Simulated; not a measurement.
# WB (doublet): inputs that go wrong

3 inputs are run for WB (doublet) as typed; the log has to tell whether the result can be used and what must change.

Method: the settings change from run to run; program: unnamed code, Gaussian basis.

17 further runs of the same task are left out: 5 for a known fault of the program, 4 that didn't finish, 8 set aside as unsound or not needed. Runs told in other sessions of the task aren't counted.

## Step 1: What is computed

The geometry is a PBE0/def2-TZVP stationary point (not a proven minimum). No spin-orbit coupling is included. Elements past krypton take def2 core potentials.

2 atoms, charge 0, spin multiplicity 2.

Atoms are counted from 1 here; the program's logs count them from 0.

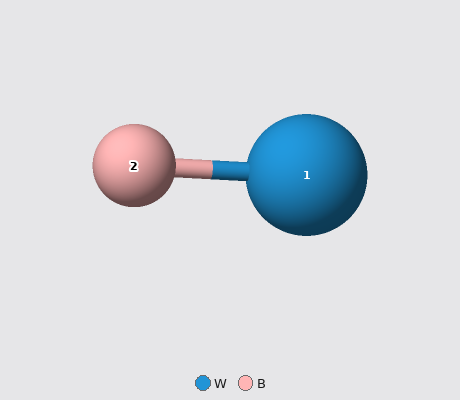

The geometry (tungsten blue, boron pink); atoms are numbered from 1 in the order of the file.

## Step 2: Attempt 1

File in.yaml:

```yaml
crystal:
  periodic: [false, false, false]
  atoms:
    - {symbol: W, position_ang: [0.000000, 0.000000, 0.000000]}
    - {symbol: B, position_ang: [0.000000, 0.000000, 1.851934]}
basis:
  gaussian: {orbitals: def2-SVP}
magnetization: {spin_polarized: true, initial_magnetization: 1}
hamiltonian: {xc: {name: PBE0}}
correlation: {method: ccsd_t, electrons: outside_noble_gas}
frozen_core: true
output: {forces: true}
```

Launch:

```console
dft run in.yaml --threads 1 --pin off --events-out ev --progress --plain --max-ram 2393MiB
```

Log:

```text
Error: YAML parse error: error: line 11 column 1: unknown field `frozen_core`, expected one of crystal, accuracy, basis, kpoints, hamiltonian, magnetization, projection, total_charge, correlation, batch, efield, external_charges, scf, relax, neb, saddle, md, ramp, phonons, dielectric, real_time, elastic, magnetic_configurations, gw, evaluate, workflow, output, checkpoint, execution
  --> <input>:11:1
   |
 9 | hamiltonian: {xc: {name: PBE0}}
10 | correlation: {method: ccsd_t, electrons: outside_noble_gas}
11 | frozen_core: true
   | ^ unknown field `frozen_core`, expected one of crystal, accuracy, basis, kpoints, hamiltonian, magnetization, projection, total_charge, correlation, batch, efield, external_charges, scf, relax, neb, saddle, md, ramp, phonons, dielectric, real_time, elastic, magnetic_configurations, gw, evaluate, workflow, output, checkpoint, execution
12 | output: {forces: true}
   |
```

Run time: 0.03 s. Hardware: 1 thread of AMD EPYC 9B14, shared host.

**Diagnosis.** The run was refused. The input holds a key that the program doesn't read here. Cure: remove it or spell it as the reference does.

## Step 3: Attempt 2

File in.yaml:

```yaml
crystal:
  periodic: [false, false, false]
  atoms:
    - {symbol: W, position_ang: [0.000000, 0.000000, 0.000000]}
    - {symbol: B, position_ang: [0.000000, 0.000000, 1.851934]}
basis:
  gaussian: {orbitals: def2-SVP}
magnetization: {spin_polarized: true, initial_magnetization: 9}
correlation: {method: mp2, electrons: valence}
accuracy: high
output: {forces: true}
```

Same command.

Log:

```text
Functional definition: HF
  name "HF"
  cite "Fock, Z. Phys. 61, 126 (1930) doi:10.1007/BF01340294"
  parent pbe
  exchange = exact_x
  correlation = 0
929 factors; integrals over basis functions are off by at most 3.2e-9 eV
mean field evaluation 1: about -2466.9851 eV, gradient 9.0e0 eV
mean field evaluation 2: about -2467.2828 eV, gradient 9.0e0 eV
mean field evaluation 4: about -2468.0445 eV, gradient 1.3e0 eV
mean field evaluation 8: about -2468.0921 eV, gradient 6.4e-2 eV
mean field evaluation 16: about -2468.0922 eV, gradient 2.4e-8 eV
mean field evaluation 32: about -2467.1150 eV, gradient 7.9e-1 eV
mean field evaluation 64: about -2467.0367 eV, gradient 2.6e-2 eV
mean field -2468.09221459 eV, -90.7007159533 hartree, gradient 9.3e-8 eV, S^2 24.753921; 7 other end points of the search recorded, 0 dependent functions left out
1 core orbitals not correlated: weight in the atoms' cores, before any rotation towards them, 1.000 or more for the frozen orbitals, at most 0.000 for the correlated occupied ones
reference -2468.09221459 eV, -90.7007159533 hartree; 13, 4 occupied and 32, 41 virtual orbitals, 929 factors
second order -5.49218545 eV of doubles, -0.00000000 eV of singles
the calculation of the forces begins
Total energy: -2473.58440004 eV, -90.9025500457 hartree
Atom 0 at     0.000000     0.000000     0.000000 Å, force    -0.000000    -0.000000   -10.313816 eV/Å
Atom 1 at     0.000000     0.000000     1.851934 Å, force     0.000000     0.000000    10.313816 eV/Å
Dipole moment:    -0.000000    -0.000000    -0.406704 e Å
```

It took 1.4 s on 1 thread of AMD EPYC 9B14, shared host.

Diagnosis: The run converged, which proves nothing about the input. Far too many unpaired electrons are asked for. Its energy belongs to the state of multiplicity 10, not to the doublet that was meant. Cure: set initial_magnetization to that of the wanted state.

## Step 4: Attempt 3

File in.yaml:

```yaml
crystal:
  periodic: [false, false, false]
  atoms:
    - {symbol: W, position_ang: [0.000000, 0.000000, 0.000000]}
    - {symbol: B, position_ang: [0.000000, 0.000000, 1.851934]}
basis:
  gaussian: {orbitals: def2-SVPD}
magnetization: {spin_polarized: false, initial_magnetization: 2}
correlation: {method: mp2, electrons: outside_noble_gas}
output: {forces: true}
```

Same command.

Log:

```text
Error: a molecule whose nuclei and cores have a total charge of 19 cannot have a net charge of 0 together with 2 unpaired electrons
```

It took 0.03 s on 1 thread of AMD EPYC 9B14, shared host.

**Diagnosis.** The run was refused. The number of unpaired electrons doesn't fit the electron count. Cure: make charge and initial_magnetization agree.

## Step 5: Summary

| attempt | level | ended | cause | time |
| --- | --- | --- | --- | --- |
| 1 | CCSD(T)/def2-SVP | refused | the input holds a key that the program doesn't read here | 0.03 s |
| 2 | MP2 on UHF/def2-SVP | converged | far too many unpaired electrons are asked for | 1.4 s |
| 3 | MP2 on ROHF/def2-SVPD | refused | the number of unpaired electrons doesn't fit the electron count | 0.03 s |

2 refused, 1 converged. The input that converges on a wrong geometry or spin is the dangerous one: no error points at it, so geometry and ⟨S²⟩ have to be checked.
